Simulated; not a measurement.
# Resistivity of Cs from phonon scattering

Cs in the cubic space group Im3̄m; a = 6.159 Å. Computed with PBE: phonons by linear response on 4 × 4 × 4 wavevectors and couplings interpolated to a 24 × 24 × 24 mesh, at the computed lattice constants.

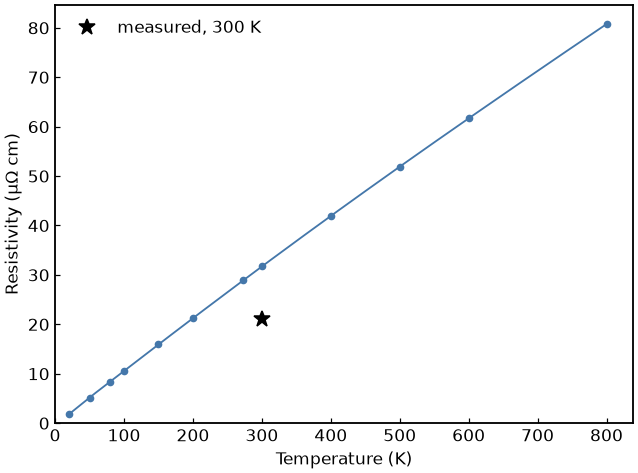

At 300 K scattering by phonons gives 31.7 μΩ cm. The measured resistivity of Cs is 21.0 μΩ cm, so the calculation is 51 % too high. Above room temperature the resistivity rises as T to the power 0.95, almost in proportion to T. Impurities, defects and surfaces, which add to the resistivity of a real sample, are left out.

The run (DFPT phonons and electron-phonon coupling, PBE, Cs, 1 atom, k-mesh 12×12×12, cutoff 420 eV, q-mesh 4×4×4, dense mesh 24×24×24) took 62 s on 1 × NVIDIA GB200 (shared by up to 2 runs) with 16 threads of Arm Neoverse V2, shared host.
